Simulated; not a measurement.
# Li3VO4 (Pmn2_1): H_i (bond centre, by O), q = +1

How does the lattice of Li3VO4 (Pmn2_1) respond to H_i (bond centre, by O) at charge +1, and which states lie at the filling edge? The model is a cell of 64 host atoms with 1 H put in.

Method: plane-wave PAW DFT, PBEsol; relaxation and single points of a defect supercell at fixed charge in a uniform background.

### 1. The structure

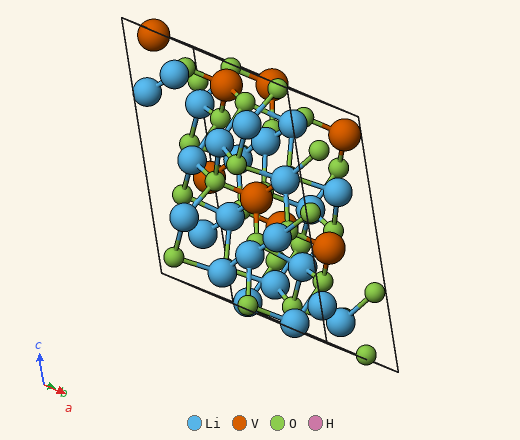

The starting structure, seen slightly off an axis (lithium blue, vanadium orange, oxygen green, hydrogen pink). Bonds to atoms that aren't drawn are left out. H lies hidden behind other atoms in this view.

The cell holds 65 atoms: 24 Li, 8 V, 32 O and 1 H. Its edges and angles: a = 9.648 Å, b = 9.648 Å, c = 9.648 Å, α = 98.7°, β = 111.7°, γ = 118.7°. It derives from Li3VO4 (space group Pmn2_1). Nearest the centre at fractional (0.656, 0.585, 0.684): H65 at 0.00 Å, O52 at 0.85 Å, V32 at 0.86 Å, O61 at 2.14 Å, O56 at 2.17 Å, O47 at 2.18 Å, Li16 at 2.45 Å, Li10 at 2.45 Å. The cell carries charge +1.

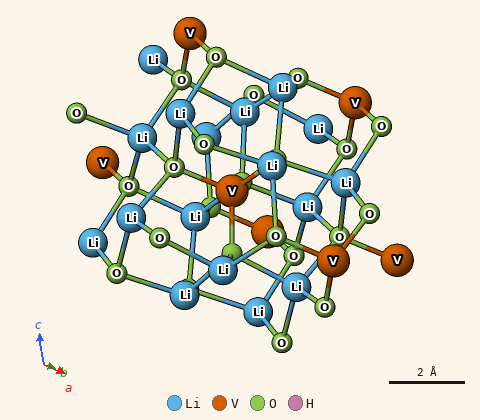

The atoms within 5 Å of the centre. H lies hidden behind other atoms in this view.

The host's dielectric constants go in as inputs: (3.25, 3.13, 3.33) for the electrons alone, (6.65, 6.29, 7.70) with the ions, computed on the host (DFPT, PBEsol).

The cell's shortest repeat is 9.6 Å.

### 2. Relaxation, PBEsol

Each atom starts 0.03 Å or so off its site in a random direction. Forces are taken at the zone centre alone. The cell holds 1 electron fewer than the neutral one, with a uniform background that keeps it neutral on the whole.

File qp1.relax_smeared/input.yaml:

```yaml
crystal:
  lattice:
    - [-6.28601216, 5.41796067, 4.92165736]
    - [6.28601216, -5.41796067, 4.92165736]
    - [6.28601216, 5.41796067, -4.92165736]
  atoms:
    - { symbol: Li, position: [0.33914451, 0.12883353, 0.45779915] }
    - { symbol: Li, position: [0.33914451, 0.62883353, 0.95779915] }
    - { symbol: Li, position: [0.83914451, 0.12883353, 0.95779915] }
    - { symbol: Li, position: [0.83914451, 0.62883353, 0.45779915] }
    - { symbol: Li, position: [0.42103438, 0.38134536, 0.29220085] }
    - { symbol: Li, position: [0.42103438, 0.88134536, 0.79220085] }
    - { symbol: Li, position: [0.92103438, 0.38134536, 0.79220085] }
    - { symbol: Li, position: [0.92103438, 0.88134536, 0.29220085] }
    - { symbol: Li, position: [0.42103438, 0.12883353, 0.03968902] }
    - { symbol: Li, position: [0.42103438, 0.62883353, 0.53968902] }
    - { symbol: Li, position: [0.92103438, 0.12883353, 0.53968902] }
    - { symbol: Li, position: [0.92103438, 0.62883353, 0.03968902] }
    - { symbol: Li, position: [0.33914451, 0.38134536, 0.71031098] }
    - { symbol: Li, position: [0.33914451, 0.88134536, 0.21031098] }
    - { symbol: Li, position: [0.83914451, 0.38134536, 0.21031098] }
    - { symbol: Li, position: [0.83914451, 0.88134536, 0.71031098] }
    - { symbol: Li, position: [0.08861835, 0.25533765, 0.33328069] }
    - { symbol: Li, position: [0.08861835, 0.75533765, 0.83328069] }
    - { symbol: Li, position: [0.58861835, 0.25533765, 0.83328069] }
    - { symbol: Li, position: [0.58861835, 0.75533765, 0.33328069] }
    - { symbol: Li, position: [0.17205696, 0.25533765, 0.91671931] }
    - { symbol: Li, position: [0.17205696, 0.75533765, 0.41671931] }
    - { symbol: Li, position: [0.67205696, 0.25533765, 0.41671931] }
    - { symbol: Li, position: [0.67205696, 0.75533765, 0.91671931] }
    - { symbol: V, position: [0.08546854, 0.00052658, 0.08494196] }
    - { symbol: V, position: [0.08546854, 0.50052658, 0.58494196] }
    - { symbol: V, position: [0.58546854, 0.00052658, 0.58494196] }
    - { symbol: V, position: [0.58546854, 0.50052658, 0.08494196] }
    - { symbol: V, position: [0.16558462, 0.00052658, 0.66505804] }
    - { symbol: V, position: [0.16558462, 0.50052658, 0.16505804] }
    - { symbol: V, position: [0.66558462, 0.00052658, 0.16505804] }
    - { symbol: V, position: [0.66558462, 0.50052658, 0.66505804] }
    - { symbol: O, position: [0.21519257, 0.1676592, 0.27234663] }
    - { symbol: O, position: [0.21519257, 0.6676592, 0.77234663] }
    - { symbol: O, position: [0.71519257, 0.1676592, 0.77234663] }
    - { symbol: O, position: [0.71519257, 0.6676592, 0.27234663] }
    - { symbol: O, position: [0.41314872, 0.32682811, 0.08632061] }
    - { symbol: O, position: [0.41314872, 0.82682811, 0.58632061] }
    - { symbol: O, position: [0.91314872, 0.32682811, 0.58632061] }
    - { symbol: O, position: [0.91314872, 0.82682811, 0.08632061] }
    - { symbol: O, position: [0.21519257, 0.44284594, 0.54753337] }
    - { symbol: O, position: [0.21519257, 0.94284594, 0.04753337] }
    - { symbol: O, position: [0.71519257, 0.44284594, 0.04753337] }
    - { symbol: O, position: [0.71519257, 0.94284594, 0.54753337] }
    - { symbol: O, position: [0.14531257, 0.44284594, 0.97765337] }
    - { symbol: O, position: [0.14531257, 0.94284594, 0.47765337] }
    - { symbol: O, position: [0.64531257, 0.44284594, 0.47765337] }
    - { symbol: O, position: [0.64531257, 0.94284594, 0.97765337] }
    - { symbol: O, position: [0.14531257, 0.1676592, 0.70246663] }
    - { symbol: O, position: [0.14531257, 0.6676592, 0.20246663] }
    - { symbol: O, position: [0.64531257, 0.1676592, 0.20246663] }
    - { symbol: O, position: [0.64531257, 0.6676592, 0.70246663] }
    - { symbol: O, position: [0.37002561, 0.05452162, 0.81550399] }
    - { symbol: O, position: [0.37002561, 0.55452162, 0.31550399] }
    - { symbol: O, position: [0.87002561, 0.05452162, 0.31550399] }
    - { symbol: O, position: [0.87002561, 0.55452162, 0.81550399] }
    - { symbol: O, position: [0.48901763, 0.05452162, 0.43449601] }
    - { symbol: O, position: [0.48901763, 0.55452162, 0.93449601] }
    - { symbol: O, position: [0.98901763, 0.05452162, 0.93449601] }
    - { symbol: O, position: [0.98901763, 0.55452162, 0.43449601] }
    - { symbol: O, position: [0.49050749, 0.32682811, 0.66367939] }
    - { symbol: O, position: [0.49050749, 0.82682811, 0.16367939] }
    - { symbol: O, position: [0.99050749, 0.32682811, 0.16367939] }
    - { symbol: O, position: [0.99050749, 0.82682811, 0.66367939] }
  supercell: [1, 1, 1]
  defects:
    - { interstitial: { symbol: H, position: [0.655632, 0.584557, 0.684134] } }
total_charge: 1
basis:
  ecutwfc: 420
  xc_grid: 2
hamiltonian:
  xc: pbesol
kpoints:
  mp_grid: { grid: [1, 1, 1] }
scf:
  occupations: { method: fermi_dirac, width: 0.01 }
  max_iter: 80
output:
  forces: true
  charged_corrections: { epsilon: [3.25, 3.13, 3.33], static_epsilon: [6.65, 6.29, 7.7] }
relax:
  f_tol: 0.01
  max_steps: 80
  random_displacement: { amplitude: 0.03, seed: 7 }
checkpoint:
  write: "../qp1.relax_smeared.run"
  compress: false
  write_wavefunctions: true
  write_every: 100000
```

Command:

```sh
> dft run input.yaml --threads 4 --pin off --max-ram 7536MiB --backend cpu --events-out ev --progress --plain --runs-dir out
```

Numbers of over 12 decimals in the logs are rounded to 6 here.

What it wrote:

```text
[... repeated set-up lines and file paths are left out, and long positions are rounded to six places ...]
Engine: dft, x86_64-unknown-linux-gnu
Pseudopotentials: kind: paw
Pseudopotential: Li, paw, valence charge 3, recommended cutoff 420 eV (normal), Li.paw
Pseudopotential: V, paw, valence charge 13, recommended cutoff 420 eV (normal), V.paw
Pseudopotential: O, paw, valence charge 6, recommended cutoff 420 eV (normal), O.paw
Pseudopotential: H, paw, valence charge 1, recommended cutoff 420 eV (normal), H.paw
Functional definition: PBEsol
  exchange = pbesol_x
  correlation = pbesol_c
Crystal: 65 atoms, lattice volume = 670.475 Å³
Basis set: ecut = 420 eV, 13091 PW (Γ), exchange–correlation on 144×144×144 points (8 copies of the dense FFT grid, shifted against one another)
Bands: 249, of which v1, the nominal top of the filled ones, is band 184 counted from 1 (183 counted from 0)
Symmetry: 1 space group operations
k-points: 1
Non-local potential: Li, projectors of the file, l = 0: 3, l = 1: 2, l = 2: 1
Non-local potential: V, projectors of the file, l = 0: 3, l = 1: 2, l = 2: 3, l = 3: 1
Non-local potential: O, projectors of the file, l = 0: 2, l = 1: 2, l = 2: 1
Non-local potential: H, projectors of the file, l = 0: 2, l = 1: 1
PAW form: soft (Blöchl's): semilocal exchange-correlation on the pseudo side does not see the compensation charge
PAW frozen core: V, regenerated for the run's functional, and the local potential with it (the file was generated under x = pbe(κ = 0.804, μ = 0.219515), c = pbe(β = 0.066725))
PAW frozen core: O, regenerated for the run's functional, and the local potential with it (the file was generated under x = pbe(κ = 0.804, μ = 0.219515), c = pbe(β = 0.066725))
PAW one-centre angular grid: Li, 110 points (default); XC on 64 Gauss nodes
PAW one-centre angular grid: V, 590 points (default); XC on 64 Gauss nodes
PAW one-centre angular grid: O, 110 points (default); XC on 64 Gauss nodes
PAW one-centre angular grid: H, 110 points (default); XC on 64 Gauss nodes
Initial density: superposition of atomic densities (neutral atoms scaled as one to the charged cell's electrons: chi_scale 0, normalization atom), corrected by the library's trained network
Initial wavefunctions: pseudopotential atomic-orbital guess
Functional: x = pbesol(κ = 0.804, μ = 0.123457), c = pbesol(β = 0.046)
SCF iter   1: F=—  HF=-45977.420718 eV  |F-HF|=—  |Δ(HF+E_count)|=         —  Δρ=3.04e-2  dr2=7.59e0  ethr=1.77e-3  ⟨swp⟩=6.0  Hψ=996  notcnv=0
preconditioner: auto → Resta (q_TF=auto, 2.469 Å⁻¹)  ε∞=4.8  [insulator: Δε(μ)=2.773 eV  Ē_g=11.761 eV  σ=0.010 eV  W_gap=1.00  n_scr=170 (ndim 8)  ℏωp=22.9 eV  f_vac=0.045  D(μ)=0.00/eV (n_scr^D=0)  ε∞_Penn≈4.8]
SCF iter   2: F=—  HF=-45977.424160 eV  |F-HF|=—  |Δ(HF+E_count)|=   3.44e-3  Δρ=3.42e-2  dr2=9.40e0  ethr=1.77e-3  ⟨swp⟩=3.0  Hψ=479  notcnv=0  defer=60
SCF iter   3: F=—  HF=-45976.226786 eV  |F-HF|=—  |Δ(HF+E_count)|=    1.20e0  Δρ=6.04e-3  dr2=5.34e-1  ethr=1.77e-3  ⟨swp⟩=3.0  Hψ=367  notcnv=0  defer=60
SCF iter   4: F=—  HF=-45976.049498 eV  |F-HF|=—  |Δ(HF+E_count)|=   1.77e-1  Δρ=4.07e-3  dr2=1.72e-1  ethr=1.45e-4  ⟨swp⟩=3.0  Hψ=471  notcnv=0  defer=60
SCF iter   5: F=—  HF=-45976.016392 eV  |F-HF|=—  |Δ(HF+E_count)|=   3.31e-2  Δρ=2.94e-3  dr2=7.83e-2  ethr=4.68e-5  ⟨swp⟩=3.0  Hψ=429  notcnv=0  defer=58
SCF iter   6: F=—  HF=-45976.006705 eV  |F-HF|=—  |Δ(HF+E_count)|=   9.69e-3  Δρ=2.27e-3  dr2=4.03e-2  ethr=2.13e-5  ⟨swp⟩=5.0  Hψ=384  notcnv=0  defer=58
SCF iter   7: F=—  HF=-45976.002204 eV  |F-HF|=—  |Δ(HF+E_count)|=   4.50e-3  Δρ=7.57e-4  dr2=4.03e-3  ethr=1.09e-5  ⟨swp⟩=4.0  Hψ=300  notcnv=0  defer=58
SCF iter   8: F=—  HF=-45976.002056 eV  |F-HF|=—  |Δ(HF+E_count)|=   1.48e-4  Δρ=3.52e-4  dr2=8.62e-4  ethr=1.09e-6  ⟨swp⟩=2.0  Hψ=382  notcnv=0  defer=58
SCF iter   9: F=—  HF=-45976.001680 eV  |F-HF|=—  |Δ(HF+E_count)|=   3.76e-4  Δρ=2.23e-4  dr2=4.00e-4  ethr=2.34e-7  ⟨swp⟩=2.0  Hψ=333  notcnv=0  defer=58
SCF iter  10: F=—  HF=-45976.001671 eV  |F-HF|=—  |Δ(HF+E_count)|=   9.13e-6  Δρ=9.12e-5  dr2=6.40e-5  ethr=1.09e-7  ⟨swp⟩=2.0  Hψ=372  notcnv=0  defer=58
SCF iter  11: F=—  HF=-45976.001676 eV  |F-HF|=—  |Δ(HF+E_count)|=   4.87e-6  Δρ=5.69e-5  dr2=2.43e-5  ethr=1.74e-8  ⟨swp⟩=2.0  Hψ=294  notcnv=0  defer=58
SCF iter  12: F=—  HF=-45976.001676 eV  |F-HF|=—  |Δ(HF+E_count)|=   4.40e-7  Δρ=2.30e-5  dr2=2.92e-6  ethr=6.59e-9  ⟨swp⟩=2.0  Hψ=282  notcnv=0  defer=58
SCF iter  13: F=-45976.001677 eV  HF=-45976.001678 eV  |F-HF|=9.28e-7  |Δ(HF+E_count)|=   2.11e-6  Δρ=1.45e-5  dr2=1.52e-6  ethr=6.79e-10  ⟨swp⟩=4.0  Hψ=656  notcnv=0
SCF 1 converged in 13 iterations: F = -45976.001677 eV  dr2 = 1.52e-6
  greatest PAW one-centre occupation: 1.008 electrons in one spin orbital (limit 2), on the V atom at site 31 (counted from 0), in its partial waves of l = 1
relax step   1: F+E_penalty+E_count = -45976.00167683 eV  Δ(F+E_penalty+E_count) = +0.000e0 eV  max|allowed force component| = 5.622e1 eV/Å  Δτ_max = 0.0000 Å  (13 SCF iters, dr2 threshold 2.50e-6 eV, accepted)
[... the SCF cycles and remarks between the steps are left out from here to the last step ...]
relax step   2: F+E_penalty+E_count = -45986.31286558 eV  Δ(F+E_penalty+E_count) = -1.031e1 eV  max|allowed force component| = 1.708e1 eV/Å  Δτ_max = 0.1800 Å  (8 SCF iters, dr2 threshold 1.00e-4 eV, accepted)
relax step   3: F+E_penalty+E_count = -45989.18489175 eV  Δ(F+E_penalty+E_count) = -2.872e0 eV  max|allowed force component| = 7.484e0 eV/Å  Δτ_max = 0.1546 Å  (8 SCF iters, dr2 threshold 1.00e-4 eV, accepted)
relax step   4: F+E_penalty+E_count = -45990.50611468 eV  Δ(F+E_penalty+E_count) = -1.321e0 eV  max|allowed force component| = 2.928e0 eV/Å  Δτ_max = 0.2000 Å  (8 SCF iters, dr2 threshold 1.00e-4 eV, accepted)
relax step   5: F+E_penalty+E_count = -45991.32078717 eV  Δ(F+E_penalty+E_count) = -8.147e-1 eV  max|allowed force component| = 2.269e0 eV/Å  Δτ_max = 0.1958 Å  (7 SCF iters, dr2 threshold 1.00e-4 eV, accepted)
relax step   6: F+E_penalty+E_count = -45991.86858625 eV  Δ(F+E_penalty+E_count) = -5.478e-1 eV  max|allowed force component| = 2.227e0 eV/Å  Δτ_max = 0.2000 Å  (7 SCF iters, dr2 threshold 1.00e-4 eV, accepted)
relax step   7: F+E_penalty+E_count = -45992.36861131 eV  Δ(F+E_penalty+E_count) = -5.000e-1 eV  max|allowed force component| = 3.885e0 eV/Å  Δτ_max = 0.1949 Å  (7 SCF iters, dr2 threshold 1.00e-4 eV, accepted)
relax step   8: F+E_penalty+E_count = -45993.10423018 eV  Δ(F+E_penalty+E_count) = -7.356e-1 eV  max|allowed force component| = 4.514e0 eV/Å  Δτ_max = 0.1908 Å  (8 SCF iters, dr2 threshold 1.00e-4 eV, accepted)
relax step   9: F+E_penalty+E_count = -45993.66237607 eV  Δ(F+E_penalty+E_count) = -5.581e-1 eV  max|allowed force component| = 2.404e0 eV/Å  Δτ_max = 0.1948 Å  (8 SCF iters, dr2 threshold 1.00e-4 eV, accepted)
relax step  10: F+E_penalty+E_count = -45993.97261047 eV  Δ(F+E_penalty+E_count) = -3.102e-1 eV  max|allowed force component| = 1.669e0 eV/Å  Δτ_max = 0.2000 Å  (8 SCF iters, dr2 threshold 1.00e-4 eV, accepted)
relax step  11: F+E_penalty+E_count = -45994.13154144 eV  Δ(F+E_penalty+E_count) = -1.589e-1 eV  max|allowed force component| = 6.923e-1 eV/Å  Δτ_max = 0.2000 Å  (8 SCF iters, dr2 threshold 1.00e-4 eV, accepted)
relax step  12: F+E_penalty+E_count = -45994.21232395 eV  Δ(F+E_penalty+E_count) = -8.078e-2 eV  max|allowed force component| = 2.076e-1 eV/Å  Δτ_max = 0.1949 Å  (8 SCF iters, dr2 threshold 8.24e-5 eV, accepted)
relax step  13: F+E_penalty+E_count = -45994.25804458 eV  Δ(F+E_penalty+E_count) = -4.572e-2 eV  max|allowed force component| = 4.068e-1 eV/Å  Δτ_max = 0.1951 Å  (9 SCF iters, dr2 threshold 3.87e-6 eV, accepted)
relax step  14: F+E_penalty+E_count = -45994.27337681 eV  Δ(F+E_penalty+E_count) = -1.533e-2 eV  max|allowed force component| = 2.257e-1 eV/Å  Δτ_max = 0.1384 Å  (8 SCF iters, dr2 threshold 1.49e-5 eV, accepted)
relax step  15: F+E_penalty+E_count = -45994.27448697 eV  Δ(F+E_penalty+E_count) = -1.110e-3 eV  max|allowed force component| = 2.178e-1 eV/Å  Δτ_max = 0.0696 Å  (7 SCF iters, dr2 threshold 1.57e-5 eV, accepted)
relax step  16: F+E_penalty+E_count = -45994.28123517 eV  Δ(F+E_penalty+E_count) = -6.748e-3 eV  max|allowed force component| = 2.894e-2 eV/Å  Δτ_max = 0.0235 Å  (7 SCF iters, dr2 threshold 1.46e-5 eV, accepted)
relax step  17: F+E_penalty+E_count = -45994.28099735 eV  Δ(F+E_penalty+E_count) = +2.378e-4 eV  max|allowed force component| = 8.455e-2 eV/Å  Δτ_max = 0.0239 Å  (8 SCF iters, rejected (line search))
relax step  18: F+E_penalty+E_count = -45994.28180219 eV  Δ(F+E_penalty+E_count) = -5.670e-4 eV  max|allowed force component| = 1.773e-2 eV/Å  Δτ_max = 0.0064 Å  (8 SCF iters, accepted)
SCF iter   1: F=—  HF=-45994.282294 eV  |F-HF|=—  |Δ(HF+E_count)|=         —  Δρ=1.98e-4  dr2=1.52e-4  ethr=2.96e-7  ⟨swp⟩=4.0  Hψ=536  notcnv=0  defer=59
SCF iter   2: F=—  HF=-45994.282331 eV  |F-HF|=—  |Δ(HF+E_count)|=   3.72e-5  Δρ=1.07e-4  dr2=4.38e-5  ethr=4.14e-8  ⟨swp⟩=2.0  Hψ=323  notcnv=0  defer=59
SCF iter   3: F=—  HF=-45994.281893 eV  |F-HF|=—  |Δ(HF+E_count)|=   4.38e-4  Δρ=6.64e-5  dr2=2.75e-5  ethr=1.19e-8  ⟨swp⟩=2.0  Hψ=338  notcnv=0  defer=59
SCF iter   4: F=—  HF=-45994.281891 eV  |F-HF|=—  |Δ(HF+E_count)|=   1.41e-6  Δρ=3.58e-5  dr2=9.82e-6  ethr=7.46e-9  ⟨swp⟩=2.0  Hψ=319  notcnv=0  defer=59
SCF iter   5: F=—  HF=-45994.281890 eV  |F-HF|=—  |Δ(HF+E_count)|=   1.28e-6  Δρ=8.19e-6  dr2=4.58e-7  ethr=2.67e-9  ⟨swp⟩=2.0  Hψ=272  notcnv=0  defer=59
SCF iter   6: F=—  HF=-45994.281890 eV  |F-HF|=—  |Δ(HF+E_count)|=   3.81e-8  Δρ=4.84e-6  dr2=1.55e-7  ethr=1.24e-10  ⟨swp⟩=2.0  Hψ=358  notcnv=0  defer=59
SCF iter   7: F=-45994.281890 eV  HF=-45994.281890 eV  |F-HF|=1.04e-8  |Δ(HF+E_count)|=   1.72e-9  Δρ=1.89e-6  dr2=2.77e-8  ethr=2.72e-11  ⟨swp⟩=4.0  Hψ=614  notcnv=0
SCF 19 converged in 7 iterations: F = -45994.281890 eV  dr2 = 2.77e-8
relax step  19: F+E_penalty+E_count = -45994.28188990 eV  Δ(F+E_penalty+E_count) = -8.771e-5 eV  max|allowed force component| = 4.943e-3 eV/Å  Δτ_max = 0.0039 Å  (7 SCF iters, accepted)
NSCF: frozen V_eff on 1 k-points
the band table was solved once a step of the walk had ended and its energy, with any forces and stress, was formed, with the checks that follow a solve (953 applications of the Hamiltonian). They found nothing against the state; [...]
SCF converged after 7 iterations
Free energy (F): -45994.281890 eV
Harris-Foulkes:  -45994.281890 eV  (|F-HF|=1.04e-8)
Internal energy: -45994.281890 eV  (E = F + TS)
E sigma→0 (E₀):  -45994.281890 eV
Fermi energy:    4.852926 eV
--- Per-component energies (eV) ---
  E_band       = -4934.920578
  E_kinetic    = 8838.013465
  E_local      = -29111.936617  (includes V_loc(G=0)·N_el)
  E_nonlocal   = 359.696213
  E_hartree    = 11300.728353
  E_xc         = -3634.150112
  E_vxc        = -4656.041829  (∫ρ·V_xc dr)
  E_paw        = -14014.631714  (= ΣΔE_a)
  E_vpaw       = -2966.187889  (= ΣTr[D̂ρ^β])
  E_aug_tail   = 0.080208  (compensation charges beyond the density's cutoff)
  E_ewald      = -19734.408331
  E_core_change = 2.326646  (= ΣΔE_core)
  E_smearing   = -0.000000  (= −TS)
  E_closure    = -0.000000  (closes the sum)
  E_deformation_potential = 15.064919  (in the stress; not in F)
  Σ components = -45994.281890   (vs F -45994.281890, Δ=0.00e0)
--- Forces (eV/Å), atoms counted from 1 ---
  atom   1  Li    -0.00015242    -0.00072380    -0.00003148
  atom   2  Li     0.00005887     0.00024839    -0.00007514
  [... 7 atoms left out ...]
  atom  10  Li     0.00065482    -0.00324114    -0.00096274
  [... 2 atoms left out ...]
  atom  13  Li    -0.00049567     0.00055220    -0.00075716
  [... 2 atoms left out ...]
  atom  16  Li     0.00064969     0.00140036     0.00117450
  [... 7 atoms left out ...]
  atom  24  Li    -0.00002820     0.00052374    -0.00062030
  [... 7 atoms left out ...]
  atom  32  V     -0.00102083     0.00080103    -0.00043439
  [... 14 atoms left out ...]
  atom  47  O     -0.00023320    -0.00086896     0.00019307
  [... 4 atoms left out ...]
  atom  52  O      0.00059138    -0.00339877     0.00334776
  [... 3 atoms left out ...]
  atom  56  O     -0.00030964     0.00168752     0.00019574
  [... 4 atoms left out ...]
  atom  61  O      0.00037652    -0.00020219     0.00038725
  [... 3 atoms left out ...]
  atom  65  H     -0.00058055     0.00425481    -0.00494317
  max |Σ_I F_I| component: 2.06e-5 eV/Å
--- Charged-cell corrections in eV (Makov–Payne, q = +1.000 e, ε = [6.650, 6.290, 7.700]) ---
  F (periodic)     = -45994.281890  (uncorrected; the corrections below are reported, never added to it)
  E_corr1          = +0.345639  (monopole, q²α_M/2ε̄L, of the cell on which ε is isotropic)
  F Makov-Payne    = -45993.936251  (F + E_corr1; no measured alignment; for a localised charge, not one spread in a band: unchecked)
  no potential alignment in this run, which stands beside a crystal: run the host's input off dft write-host-input, and read the two finished runs by dft place-levels (neither reads a slab, a wire or a sheet, whose cell leaves a vacuum)
--- Band table (eV) ---
  k-point 0: bands = ["-60.3072", "-59.7894", "-59.7808", "-59.6607", [... 241 left out ...] "13.8733", "13.9485", "14.0969", "14.1633"]
--- Relaxed structure (19 steps of the walk, 18 accepted, 0 SCFs on fresh bases) ---
  F+E_penalty+E_count = -45994.28188990 eV   max|allowed force component| = 4.943e-3 eV/Å
  atoms:
    - { symbol: Li, position: [0.339302, 0.121959, 0.456160] }
    - { symbol: Li, position: [0.339008, 0.626596, 0.958773] }
    [... 7 atoms left out ...]
    - { symbol: Li, position: [0.385482, 0.609254, 0.525949] }
    [... 2 atoms left out ...]
    - { symbol: Li, position: [0.327028, 0.370813, 0.711784] }
    [... 2 atoms left out ...]
    - { symbol: Li, position: [0.925533, 0.968443, 0.726882] }
    [... 7 atoms left out ...]
    - { symbol: Li, position: [0.668750, 0.755618, 0.919256] }
    [... 7 atoms left out ...]
    - { symbol: V, position: [0.663135, 0.498216, 0.661041] }
    [... 14 atoms left out ...]
    - { symbol: O, position: [0.645471, 0.439796, 0.478859] }
    [... 4 atoms left out ...]
    - { symbol: O, position: [0.632047, 0.672586, 0.690221] }
    [... 3 atoms left out ...]
    - { symbol: O, position: [0.863758, 0.552785, 0.811534] }
    [... 4 atoms left out ...]
    - { symbol: O, position: [0.491329, 0.329906, 0.662835] }
    [... 3 atoms left out ...]
    - { symbol: H, position: [0.669077, 0.755920, 0.638293] }
```

It took 55 s on 4 threads of Intel Xeon 6975P-C (Granite Rapids), shared host; peak memory 1 GiB.

(Continued in part 2 of 2.)

[Logs are printed without paths, hosts, clocks, repeated set-up lines and the standing remarks that a program may print on its own settings, such as how far it seeks lower states.]

[Hosts, paths, dates, database ids (printed as entryN), source tags and the programs' standing remarks are cut or masked in the printed files.]

[A defect's name tells the site on which it was built; relaxed atoms can leave that site.]

[For some hosts the program warned that the k-mesh of the response run may be too coarse for force constants and the static dielectric constant; such warnings are not shown here.]
